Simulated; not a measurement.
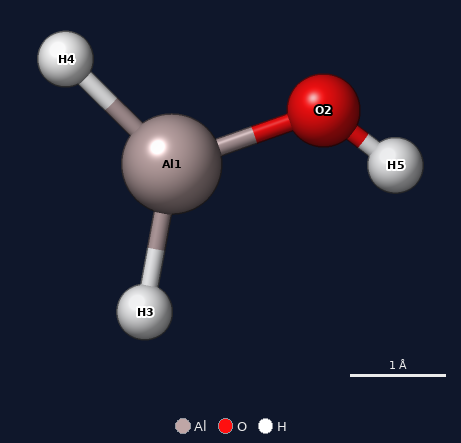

Fig. 1: The structure as given in the input (ball-and-stick view, seen on its broad side; atoms are numbered from 1 in the order of the input). Sticks mark near contacts. Bond lengths as drawn: Al–H 1.58 to 1.59 Å, Al–O 1.70 Å and H–O 0.96 Å.

# Single-point calculation of AlH3O

The run: single-point calculation of AlH3O. Method and program: RKS wB97M-V/def2-TZVPP.

The geometry comes from this level: PBE0-D4/def2-TZVP.

**What the program printed**
```
Functional definition: wB97M-V
  name "wB97M-V"
  cite "Mardirossian & Head-Gordon, J. Chem. Phys. 144, 214110 (2016) doi:10.1063/1.4952647"
  cite "Becke, J. Chem. Phys. 107, 8554 (1997) doi:10.1063/1.475007"
  cite "Vydrov & Van Voorhis, J. Chem. Phys. 133, 244103 (2010) doi:10.1063/1.3521275"
  # Of w^i u^j: cxij and so on, Table III.
  parameter omega = 0.3/bohr
  parameter cx = 0.15
  parameter cx01 = 1.007
  parameter cx10 = 0.259
  parameter css00 = 0.443
  parameter css04 = -1.437
  parameter css10 = -4.535
  parameter css20 = -3.390
  parameter css43 = 4.278
  parameter cos00 = 1.000
  parameter cos10 = 1.358
  parameter cos20 = 2.924
  parameter cos21 = -8.812
  parameter cos60 = -1.390
  parameter cos61 = 9.142
  parameter b = 6.0
  parameter c = 0.01
  gx(w, u) = 1 - cx + cx01*u + cx10*w
  gss(w, u) = css00 + css04*u^4 + css10*w + css20*w^2 + css43*w^4*u^3
  gos(w, u) = cos00 + cos10*w + (cos20 + cos21*u)*w^2 + (cos60 + cos61*u)*w^6
  exchange = spin_sum(e_x_unif_sr(omega)*gx(b97_w, b97_u_x)) + cx*exact_x_sr(omega) + exact_x_lr(omega)
  correlation = spin_sum(e_c_pw_mod_same_spin*gss(b97_w, b97_u_same))
      + integral(e_c_pw_mod_opposite_spin*gos(b97_w_opposite, b97_u_opposite)) + vv10(b, c)
600 factors; their error is unknown
153 factors; integrals over basis functions are off by at most 1.3e-5 eV
mean field evaluation 1: about -8689.2969 eV, gradient 5.2e1 eV
mean field evaluation 2: about -8686.6149 eV, gradient 6.6e1 eV
mean field evaluation 4: about -8693.7580 eV, gradient 4.6e-1 eV
mean field evaluation 8: about -8693.7666 eV, gradient 1.6e-1 eV
mean field -8693.76666893 eV, -319.4900322366 hartree, gradient 1.9e-5 eV, S^2 0.000000; 0 other end points of the search recorded, 0 dependent functions left out
reference -8693.76671484 eV, -319.4900339238 hartree; 12, 12 occupied and 103, 103 virtual orbitals, 600 factors
Total energy: -8693.76671484 eV, -319.4900339238 hartree
```

The run was set up as follows.

**The input**
```yaml
crystal:
  periodic: [false, false, false]
  atoms:
    - {symbol: Al, position_ang: [-0.347140, 0.977561, -0.628822]}
    - {symbol: O, position_ang: [1.216114, 0.486538, -1.065653]}
    - {symbol: H, position_ang: [-1.601429, 0.340928, -1.359462]}
    - {symbol: H, position_ang: [-0.437419, 2.066088, 0.508503]}
    - {symbol: H, position_ang: [1.390977, -0.166068, -1.741601]}
basis:
  gaussian: {orbitals: def2-TZVPP}
hamiltonian: {xc: {name: wB97M-V}}
```

Run as:
```bash
dft run in.yaml --threads 4 --pin off --events-out ev --progress --plain --max-ram 9574MiB
```

**Results in brief**

- outcome: converged
- total energy: −8693.7667 eV
- SCF solution under orbital rotations: stable
- hardware: 4 threads of Intel Xeon, 163 GiB of memory available, shared host
- wall time: 0.9 s (CPU time 2.8 s)
- peak memory: 0.43 GiB
